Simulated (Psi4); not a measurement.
# A workflow on CHCl3 (chloroform)

We compute a structure relaxation (PBEh-3c/def2-mSVP), then vibrational wavenumbers of CHCl3 (chloroform). 

The calculation is run with Psi4 1.11.

**What was measured.**

NIST CCCBDB quotes, for the gas: dipole moment 1.01 D.

How close the calculation comes is told below.

## 1. The system as given

CHCl3: 5 atoms, total charge 0, spin state singlet. SMILES: `ClC(Cl)Cl`. The coordinates come from a GFN2-xTB relaxation. The run starts from this shape.

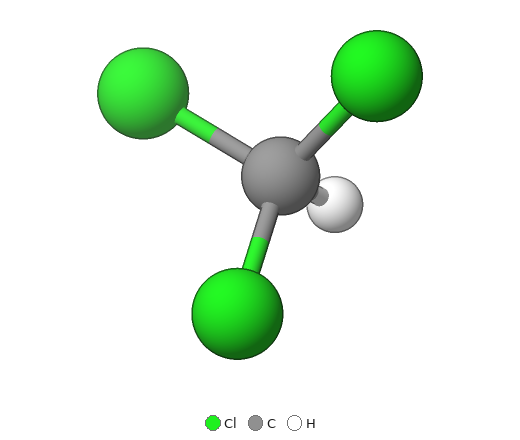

The structure, seen from a chosen angle (chlorine green, carbon grey, hydrogen white).

## 2. A structure relaxation at PBEh-3c/def2-mSVP (density fitting) (run 1)

input.dat

```
memory 1600 mb

molecule {
  0 1
  Cl
  C 1 1.769093
  Cl 2 1.769558 1 110.19563
  Cl 2 1.769617 1 110.19803 3 121.81849
  H 2 1.091585 1 108.75215 3 -119.06647
}

set {
  reference    rks
  geom_maxiter 60
}

e_tot, wfn = optimize('pbeh-3c', return_wfn=True)
```

Started as:

```sh
$ psi4 -i input.dat -o output.dat -n 1
```

output.dat:

```text
[...]
  Running in c1 symmetry.
[...]
  Nuclear repulsion =  263.945060588493163
[...]
  Multiplicity = 1
[...]
  Nalpha       = 29
  Nbeta        = 29
[...]
    Number of basis functions: 71
[...]
   @DF-RKS iter   1: -1417.68899493080266   -3.31851e-02   2.82614e-03 ADIIS/DIIS
[...]
   @DF-RKS iter   8: -1417.70834307094606   -9.09495e-13   3.58307e-09 DIIS
[...]
  @DF-RKS Final Energy: -1417.70834307094606
   => Energetics <=
    Nuclear Repulsion Energy =            264.9756462224844995
    One-Electron Energy =               -2485.0269099307179204
    Two-Electron Energy =                 854.7257875127866100
    DFT Exchange-Correlation Energy =     -52.3894894347406606
    Empirical Dispersion Energy =           0.0066225592412616
    VV10 Nonlocal Energy =                  0.0000000000000000
    Total Energy =                      -1417.7083430709460572
[...]
 Multipole Moments:
 ------------------------------------------------------------------------------------
     Multipole            Electronic (a.u.)      Nuclear  (a.u.)        Total (a.u.)
 ------------------------------------------------------------------------------------
 L = 1.  Multiply by 2.5417464519 to convert [e a0] to [Debye]
 Dipole X            :          0.9782526           -1.3862547           -0.4080021
 Dipole Y            :         -0.5296325            0.7506744            0.2210419
 Dipole Z            :         -0.3664022            0.5189356            0.1525335
 Magnitude           :                                                    0.4884585
[...]
  -Total Gradient:
     Atom            X                  Y                   Z
    ------   -----------------  -----------------  -----------------
       1        0.000078725727    -0.000037455153     0.000078433384
       2       -0.000245802171     0.000124639160     0.000037182586
       3        0.000057980910     0.000032973155    -0.000046785657
       4       -0.000009800401    -0.000069975675    -0.000052616042
       5        0.000104428519    -0.000059925788    -0.000029176510
[...]
    Final optimized geometry and variables:
    Molecular point group: c1
    Full point group: C1
    Geometry (in Angstrom), charge = 0, multiplicity = 1:
    CL
    C             1    1.759525
    CL            2    1.759663      1  110.695828
    CL            2    1.759601      1  110.695386      3  123.125723
    H             2    1.085251      1  108.225442      3 -118.434433
    Psi4 run time: 0:00:09.29
[...]
```

On the terminal:

```text
Optimizer: Optimization complete!
```

Wall time 10 s (1 thread of Intel Xeon 6975P-C (Granite Rapids), shared host); peak memory 0.44 GiB.

Steps, from the record of the run:

| step | energy from the first frame kept (eV) | largest force (eV/Å) |
| --- | --- | --- |
| 0 | 0.0000 | 0.2614 |
| 1 | -0.0057 | 0.1202 |
| 2 | -0.0060 | 0.0143 |

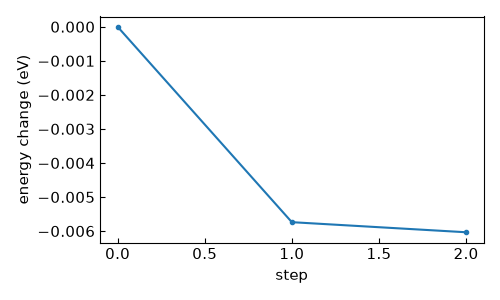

Energy along the run.

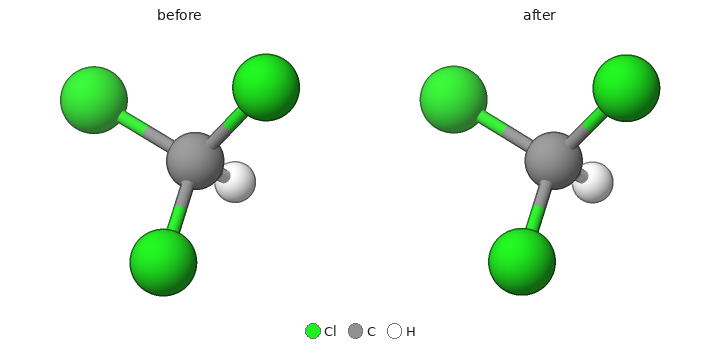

Before and after, at one scale.

After the run. Bond lengths: Cl1–C2 1.760 Å, C2–Cl3 1.760 Å, C2–Cl4 1.760 Å, C2–H5 1.085 Å. Angles: Cl1–C2–Cl3 110.7°, Cl1–C2–Cl4 110.7°, Cl3–C2–Cl4 110.7°, Cl1–C2–H5 108.2°, Cl3–C2–H5 108.2°, Cl4–C2–H5 108.2°.

## 3. The harmonic vibrations at PBEh-3c/def2-mSVP (density fitting) (run 2)

job.py

```python
import psi4

psi4.set_memory(1600000000)
psi4.set_num_threads(1)
psi4.core.set_output_file('run.log', False)

mol = psi4.geometry("""
Cl
C 1 1.759526
Cl 2 1.759663 1 110.6958
Cl 2 1.759601 1 110.69538 3 123.12567
H 2 1.08525 1 108.22545 4 118.4399
symmetry c1
""")

options = {'t': 298.15, 'rotational_symmetry_number': 3}
psi4.set_options(options)

energy_value, wavefunction = psi4.frequencies("PBEH-3C", return_wfn=True)
print(f'total energy {energy_value:.8f} hartree = {energy_value * 27.211386:.5f} eV')
print('wavenumbers / cm^-1:', wavefunction.frequencies().np.round(1))
for k in ('ZPVE', 'ENTHALPY', 'GIBBS FREE ENERGY'):
    print(f'{k}: {psi4.variable(k):.8f} Eh')
```

Started as:

```sh
$ python job.py
```

run.log (excerpt; [...] marks lines left out):

```text
[...]
  Running in c1 symmetry.
[...]
  Nuclear repulsion =  264.975646302588586
[...]
  Multiplicity = 1
[...]
  Nalpha       = 29
  Nbeta        = 29
[...]
    Number of basis functions: 71
[...]
   @DF-RKS iter   1: -1417.69005353186662    5.98826e-03   2.77076e-03 ADIIS/DIIS
[...]
   @DF-RKS iter  10: -1417.70834142528861    2.27374e-13   1.41170e-09 DIIS
[...]
  @DF-RKS Final Energy: -1417.70834142528861
   => Energetics <=
    Nuclear Repulsion Energy =            264.9790338152926097
    One-Electron Energy =               -2485.0331527573189305
    Two-Electron Energy =                 854.7288051427948403
    DFT Exchange-Correlation Energy =     -52.3896560704543361
    Empirical Dispersion Energy =           0.0066284443971387
    VV10 Nonlocal Energy =                  0.0000000000000000
    Total Energy =                      -1417.7083414252886087
[...]
 Multipole Moments:
[...]
  -Total Gradient:
     Atom            X                  Y                   Z
    ------   -----------------  -----------------  -----------------
       1       -0.000037431299     0.000018999490     0.000211427814
       2       -0.000671617680     0.000366453981     0.000388338918
       3        0.000102781737    -0.000022320285    -0.000055487025
       4        0.000094303886    -0.000093802630    -0.000083957600
       5        0.000497180785    -0.000272958810    -0.000475323074
[...]
  ==> Harmonic Vibrational Analysis <==
[...]
  Freq [cm^-1]                 269.9801            277.9755            395.3458
[...]
  IR activ [km/mol]             0.3161              0.3535              0.8947
[...]
  Freq [cm^-1]                 706.5398            803.0177            814.8587
[...]
  IR activ [km/mol]             9.5996             158.4532            159.1080
[...]
  Freq [cm^-1]                1305.5882           1307.4144           3231.3402
[...]
  IR activ [km/mol]            24.9929             26.2900              0.1089
[...]
  Total E_0, Enthalpy at 0 [K]                                                        -1417.68758427 [Eh]
[...]
  Total H, Enthalpy at  298.15 [K]                                                    -1417.68230254 [Eh]
[...]
  Total G, Gibbs energy at  298.15 [K]                                                -1417.71562289 [Eh]
[...]
```

On the terminal:

```text
Warning: used thermodynamics relations inappropriate for low-frequency modes: ['269.9801' '277.9755' '395.3458']
total energy -1417.70834307 hartree = -38577.80896 eV
wavenumbers / cm^-1: [ 270.   278.   395.3  706.5  803.   814.9 1305.6 1307.4 3231.3]
ZPVE: 0.02075880 Eh
ENTHALPY: -1417.68230254 Eh
GIBBS FREE ENERGY: -1417.71562289 Eh
```

Run time: 69 s. Hardware: 1 thread of Intel Xeon 6975P-C (Granite Rapids), shared host; peak memory 0.44 GiB.

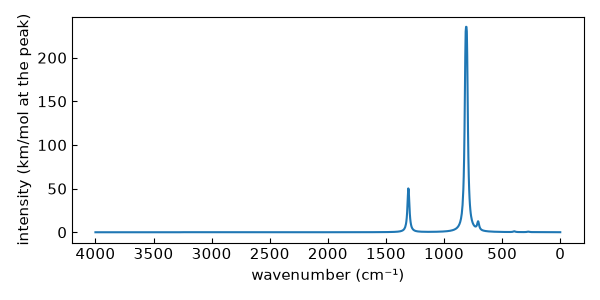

Harmonic infrared spectrum, unscaled, lines broadened by 10 cm⁻¹.

## 4. Results

```
                                                                           quantity             value
                                  run 1, PBEh-3c/def2-mSVP: total energy at the end    -1417.70834 Eh
                                            run 1, PBEh-3c/def2-mSVP: dipole moment            1.24 D
                                              run 1, PBEh-3c/def2-mSVP: HOMO energy          -9.80 eV
                                              run 1, PBEh-3c/def2-mSVP: LUMO energy           0.32 eV
                                            run 1, PBEh-3c/def2-mSVP: HOMO–LUMO gap          10.13 eV
                               run 2, PBEh-3c/def2-mSVP: lowest harmonic wavenumber          270 cm⁻¹
                              run 2, PBEh-3c/def2-mSVP: highest harmonic wavenumber         3231 cm⁻¹
                                        run 2, PBEh-3c/def2-mSVP: zero-point energy       54.5 kJ/mol
run 2, PBEh-3c/def2-mSVP: ideal-gas entropy at 298.15 K (symmetry number 3 as used)  70.1 cal/(mol K)
```

What this shows: The optimisation (run 1, PBEh-3c/def2-mSVP) took 3 steps and changed the energy by -0.006 eV. All 9 modes (run 2, PBEh-3c/def2-mSVP) are real, so the shape is a minimum at this level. The measured dipole moment is 1.01 D (NIST CCCBDB); the computed value is 0.23 D (23 %) too high.
